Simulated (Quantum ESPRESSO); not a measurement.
# InAs: band-structure run (part 1 of 2)

InAs (4 atoms in the cell), computed with Kohn-Sham DFT of a periodic cell, PBEsol, GBRV 1.5 PBEsol, no spin polarisation (Quantum ESPRESSO 7.5).

The structure derives from a Materials Project entry.

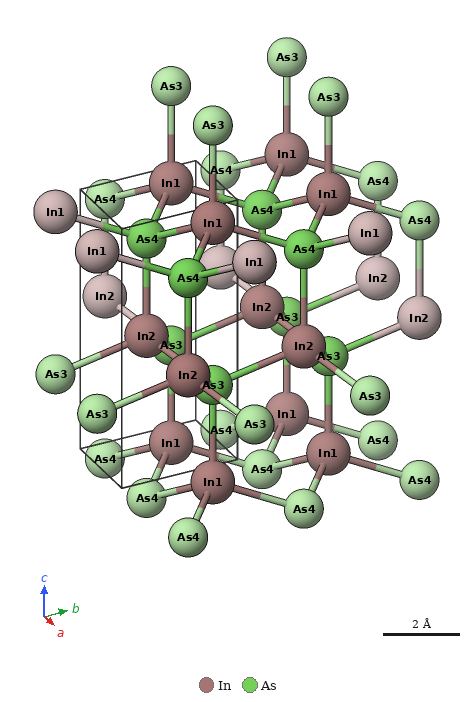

Figure 1. The structure as given in the input (ball-and-stick view of the cell of the calculation, repeated 2 × 2 × 1, seen slightly off an axis; neighbours outside the cell are drawn fainter; atoms are numbered from 1 in the order of the input).

**The input**
```
&CONTROL
  calculation = 'scf'
  prefix = 'pwscf'
  outdir = './tmp'
  pseudo_dir = './pseudo'
  tprnfor = .true.
  tstress = .true.
  disk_io = 'low'
/
&SYSTEM
  ibrav = 0
  celldm(1) = 8
  nat = 4
  ntyp = 2
  ecutwfc = 56
  ecutrho = 448
  nbnd = 26
  occupations = 'smearing'
  smearing = 'fd'
  degauss = 0.00367493
/
&ELECTRONS
  conv_thr = 8d-10
  electron_maxstep = 120
  mixing_beta = 0.5
/
ATOMIC_SPECIES
In   114.8180 in_pbesol_v1.4.uspp.F.UPF
As    74.9216 as_pbesol_v1.uspp.F.UPF
CELL_PARAMETERS alat
  1.0184205809673   0.0000000000000   0.0000000000000
 -0.5092102904955   0.8819780948542   0.0000000000000
  0.0000000000000   0.0000000000000   1.6744829127996
ATOMIC_POSITIONS crystal
In     0.3333333333    0.6666666667    0.0005881400
In     0.6666666667    0.3333333333    0.5005881400
As     0.3333333333    0.6666666667    0.3749118600
As     0.6666666667    0.3333333333    0.8749118600
K_POINTS automatic
7 7 4 0 0 0
```

**File bands.in**
```
&CONTROL
  calculation = 'bands'
  prefix = 'pwscf'
  outdir = './tmp'
  pseudo_dir = './pseudo'
  disk_io = 'low'
  verbosity = 'high'
/
&SYSTEM
  ibrav = 0
  celldm(1) = 8
  nat = 4
  ntyp = 2
  ecutwfc = 56
  ecutrho = 448
  nbnd = 26
  occupations = 'smearing'
  smearing = 'fd'
  degauss = 0.00367493
/
&ELECTRONS
  conv_thr = 1d-08
  electron_maxstep = 120
  mixing_beta = 0.5
  diago_full_acc = .true.
  startingwfc = 'random'
/
ATOMIC_SPECIES
In   114.8180 in_pbesol_v1.4.uspp.F.UPF
As    74.9216 as_pbesol_v1.uspp.F.UPF
CELL_PARAMETERS alat
  1.0184205809673   0.0000000000000   0.0000000000000
 -0.5092102904955   0.8819780948542   0.0000000000000
  0.0000000000000   0.0000000000000   1.6744829127996
ATOMIC_POSITIONS crystal
In     0.3333333333    0.6666666667    0.0005881400
In     0.6666666667    0.3333333333    0.5005881400
As     0.3333333333    0.6666666667    0.3749118600
As     0.6666666667    0.3333333333    0.8749118600
K_POINTS crystal
60
 0.0000000000  0.0000000000  0.0000000000 1
 0.0625000000  0.0000000000  0.0000000000 1
 0.1250000000  0.0000000000  0.0000000000 1
 0.1875000000  0.0000000000  0.0000000000 1
 0.2500000000  0.0000000000  0.0000000000 1
 0.3125000000  0.0000000000  0.0000000000 1
 0.3750000000  0.0000000000  0.0000000000 1
 0.4375000000  0.0000000000  0.0000000000 1
 0.5000000000  0.0000000000  0.0000000000 1
 0.4583333333  0.0833333333  0.0000000000 1
 0.4166666667  0.1666666667  0.0000000000 1
 0.3750000000  0.2500000000  0.0000000000 1
 0.3333333333  0.3333333333  0.0000000000 1
 0.2962962963  0.2962962963  0.0000000000 1
 0.2592592593  0.2592592593  0.0000000000 1
 0.2222222222  0.2222222222  0.0000000000 1
 0.1851851852  0.1851851852  0.0000000000 1
 0.1481481481  0.1481481481  0.0000000000 1
 0.1111111111  0.1111111111  0.0000000000 1
 0.0740740741  0.0740740741  0.0000000000 1
 0.0370370370  0.0370370370  0.0000000000 1
 0.0000000000  0.0000000000  0.0000000000 1
 0.0000000000  0.0000000000  0.1250000000 1
 0.0000000000  0.0000000000  0.2500000000 1
 0.0000000000  0.0000000000  0.3750000000 1
 0.0000000000  0.0000000000  0.5000000000 1
 0.0625000000  0.0000000000  0.5000000000 1
 0.1250000000  0.0000000000  0.5000000000 1
 0.1875000000  0.0000000000  0.5000000000 1
 0.2500000000  0.0000000000  0.5000000000 1
 0.3125000000  0.0000000000  0.5000000000 1
 0.3750000000  0.0000000000  0.5000000000 1
 0.4375000000  0.0000000000  0.5000000000 1
 0.5000000000  0.0000000000  0.5000000000 1
 0.4666666667  0.0666666667  0.5000000000 1
 0.4333333333  0.1333333333  0.5000000000 1
 0.4000000000  0.2000000000  0.5000000000 1
 0.3666666667  0.2666666667  0.5000000000 1
 0.3333333333  0.3333333333  0.5000000000 1
 0.3030303030  0.3030303030  0.5000000000 1
 0.2727272727  0.2727272727  0.5000000000 1
 0.2424242424  0.2424242424  0.5000000000 1
 0.2121212121  0.2121212121  0.5000000000 1
 0.1818181818  0.1818181818  0.5000000000 1
 0.1515151515  0.1515151515  0.5000000000 1
 0.1212121212  0.1212121212  0.5000000000 1
 0.0909090909  0.0909090909  0.5000000000 1
 0.0606060606  0.0606060606  0.5000000000 1
 0.0303030303  0.0303030303  0.5000000000 1
 0.0000000000  0.0000000000  0.5000000000 1
 0.5000000000  0.0000000000  0.5000000000 1
 0.5000000000  0.0000000000  0.3750000000 1
 0.5000000000  0.0000000000  0.2500000000 1
 0.5000000000  0.0000000000  0.1250000000 1
 0.5000000000  0.0000000000  0.0000000000 1
 0.3333333333  0.3333333333  0.0000000000 1
 0.3333333333  0.3333333333  0.1250000000 1
 0.3333333333  0.3333333333  0.2500000000 1
 0.3333333333  0.3333333333  0.3750000000 1
 0.3333333333  0.3333333333  0.5000000000 1
```

Launched with:
```bash
OMP_NUM_THREADS=1 mpirun -n 2 pw.x -nk 2 -in pw.in > pw.out
OMP_NUM_THREADS=1 mpirun -n 2 pw.x -nk 2 -in bands.in > bands.out
```

**The program's output**
```
This program is part of the open-source Quantum ESPRESSO suite
     for quantum simulation of materials; please cite
         "P. Giannozzi et al., J. Phys.:Condens. Matter 21 395502 (2009);
         "P. Giannozzi et al., J. Phys.:Condens. Matter 29 465901 (2017);
         "P. Giannozzi et al., J. Chem. Phys. 152 154105 (2020);
          URL
     in publications or presentations arising from this work. More details at

     Message from routine setup:
     using ibrav=0 with symmetry is DISCOURAGED, use correct ibrav instead

     K-points division:     npool     =       2
     Subspace diagonalization in iterative solution of the eigenvalue problem:
     a serial algorithm will be used

     G-vector sticks info
     --------------------
     sticks:   dense  smooth     PW     G-vecs:    dense   smooth      PW
     Sum        2053    1027    295               123367    43737    6665

     Using Slab Decomposition

     bravais-lattice index     =            0
     lattice parameter (alat)  =       8.0000  a.u.
     unit-cell volume          =     770.0797 (a.u.)^3
     number of atoms/cell      =            4
     number of atomic types    =            2
     number of electrons       =        36.00
     number of Kohn-Sham states=           26
     kinetic-energy cutoff     =      56.0000  Ry
     charge density cutoff     =     448.0000  Ry
     scf convergence threshold =      8.0E-10
     mixing beta               =       0.5000
     number of iterations used =            8  plain     mixing
     Exchange-correlation= SLA  PW   PSX  PSC
                           (   1   4  10   8   0   0   0)

     celldm(1)=   8.000000  celldm(2)=   0.000000  celldm(3)=   0.000000
     celldm(4)=   0.000000  celldm(5)=   0.000000  celldm(6)=   0.000000

     crystal axes: (cart. coord. in units of alat)
               a(1) = (   1.018421   0.000000   0.000000 )
               a(2) = (  -0.509210   0.881978   0.000000 )
               a(3) = (   0.000000   0.000000   1.674483 )

     reciprocal axes: (cart. coord. in units 2 pi/alat)
               b(1) = (  0.981913  0.566908 -0.000000 )
               b(2) = (  0.000000  1.133815  0.000000 )
               b(3) = (  0.000000 -0.000000  0.597199 )

     PseudoPot. # 1 for In read from file:
     in_pbesol_v1.4.uspp.F.UPF
     Pseudo is Ultrasoft + core correction, Zval = 13.0
     Generated by new atomic code, or converted to UPF format
     Using radial grid of  889 points,  6 beta functions with:
                l(1) =   0
                l(2) =   0
                l(3) =   1
                l(4) =   1
                l(5) =   2
                l(6) =   2
     Q(r) pseudized with  6 coefficients,  rinner =    1.400   1.400   1.400
                                                       1.400   1.400

     PseudoPot. # 2 for As read from file:
     as_pbesol_v1.uspp.F.UPF
     Pseudo is Ultrasoft + core correction, Zval =  5.0
     Generated by new atomic code, or converted to UPF format
     Using radial grid of  875 points,  6 beta functions with:
                l(1) =   0
                l(2) =   0
                l(3) =   1
                l(4) =   1
                l(5) =   2
                l(6) =   2
     Q(r) pseudized with  8 coefficients,  rinner =    1.300   1.300   1.300
                                                       1.300   1.300

     atomic species   valence    mass     pseudopotential
     In               13.00   114.81800     In( 1.00)
     As                5.00    74.92160     As( 1.00)

     12 Sym. Ops. (no inversion) found ( 6 have fractional translation)

   Cartesian axes

     site n.     atom                  positions (alat units)
         1        In     tau(   1) = (  -0.0000000   0.5879854   0.0009848  )
         2        In     tau(   2) = (   0.5092103   0.2939927   0.8382263  )
         3        As     tau(   3) = (  -0.0000000   0.5879854   0.6277835  )
         4        As     tau(   4) = (   0.5092103   0.2939927   1.4650250  )

     number of k points=    24  Fermi-Dirac smearing, width (Ry)=  0.0037
                       cart. coord. in units 2pi/alat
        k(    1) = (   0.0000000   0.0000000   0.0000000), wk =   0.0102041
        k(    2) = (   0.0000000   0.0000000   0.1492998), wk =   0.0204082
        k(    3) = (   0.0000000   0.0000000  -0.2985996), wk =   0.0102041
        k(    4) = (   0.0000000   0.1619736   0.0000000), wk =   0.0612245
        k(    5) = (   0.0000000   0.1619736   0.1492998), wk =   0.1224490
        k(    6) = (   0.0000000   0.1619736  -0.2985996), wk =   0.0612245
        k(    7) = (   0.0000000   0.3239471   0.0000000), wk =   0.0612245
        k(    8) = (   0.0000000   0.3239471   0.1492998), wk =   0.1224490
        k(    9) = (   0.0000000   0.3239471  -0.2985996), wk =   0.0612245
        k(   10) = (   0.0000000   0.4859207   0.0000000), wk =   0.0612245
        k(   11) = (   0.0000000   0.4859207   0.1492998), wk =   0.1224490
        k(   12) = (   0.0000000   0.4859207  -0.2985996), wk =   0.0612245
        k(   13) = (   0.1402732   0.2429604   0.0000000), wk =   0.0612245
        k(   14) = (   0.1402732   0.2429604   0.1492998), wk =   0.1224490
        k(   15) = (   0.1402732   0.2429604  -0.2985996), wk =   0.0612245
        k(   16) = (   0.1402732   0.4049339   0.0000000), wk =   0.1224490
        k(   17) = (   0.1402732   0.4049339   0.1492998), wk =   0.2448980
        k(   18) = (   0.1402732   0.4049339  -0.2985996), wk =   0.1224490
        k(   19) = (   0.1402732   0.5669075   0.0000000), wk =   0.0612245
        k(   20) = (   0.1402732   0.5669075   0.1492998), wk =   0.1224490
        k(   21) = (   0.1402732   0.5669075  -0.2985996), wk =   0.0612245
        k(   22) = (   0.2805465   0.4859207   0.0000000), wk =   0.0612245
        k(   23) = (   0.2805465   0.4859207   0.1492998), wk =   0.1224490
        k(   24) = (   0.2805465   0.4859207  -0.2985996), wk =   0.0612245

     Dense  grid:   123367 G-vectors     FFT dimensions: (  60,  60,  96)

     Smooth grid:    43737 G-vectors     FFT dimensions: (  40,  40,  64)

     Initial potential from superposition of free atoms

     starting charge      32.9995, renormalised to      36.0000
     Starting wfcs are   26 randomized atomic wfcs

     Self-consistent Calculation

     iteration #  1     ecut=    56.00 Ry     beta= 0.50
     Davidson diagonalization with overlap
     ethr =  1.00E-02,  avg # of iterations =  4.7

     total energy              =    -344.57932817 Ry
     estimated scf accuracy    <       5.09350100 Ry

     iteration #  2     ecut=    56.00 Ry     beta= 0.50
     Davidson diagonalization with overlap
     ethr =  1.00E-02,  avg # of iterations =  2.0

     total energy              =    -346.31194825 Ry
     estimated scf accuracy    <       0.48745378 Ry

     iteration #  3     ecut=    56.00 Ry     beta= 0.50
     Davidson diagonalization with overlap
     ethr =  1.35E-03,  avg # of iterations =  2.0

     total energy              =    -346.39499802 Ry
     estimated scf accuracy    <       0.01140985 Ry

     iteration #  4     ecut=    56.00 Ry     beta= 0.50
     Davidson diagonalization with overlap
     ethr =  3.17E-05,  avg # of iterations =  4.7

     total energy              =    -346.39648200 Ry
     estimated scf accuracy    <       0.00113291 Ry

     iteration #  5     ecut=    56.00 Ry     beta= 0.50
     Davidson diagonalization with overlap
     ethr =  3.15E-06,  avg # of iterations =  4.1

     total energy              =    -346.39658879 Ry
     estimated scf accuracy    <       0.00003836 Ry

     iteration #  6     ecut=    56.00 Ry     beta= 0.50
     Davidson diagonalization with overlap
     ethr =  1.07E-07,  avg # of iterations =  4.1

     total energy              =    -346.39661589 Ry
     estimated scf accuracy    <       0.00000263 Ry

     iteration #  7     ecut=    56.00 Ry     beta= 0.50
     Davidson diagonalization with overlap
     ethr =  7.29E-09,  avg # of iterations =  4.0

     total energy              =    -346.39661718 Ry
     estimated scf accuracy    <       0.00000012 Ry
```

Time and hardware: the PBEsol band structure behind this (4 atoms in its input) took 2.5 min of wall time on 2 MPI ranks of AMD EPYC 7R43 (Zen 3). The host was shared, so the time is rough.
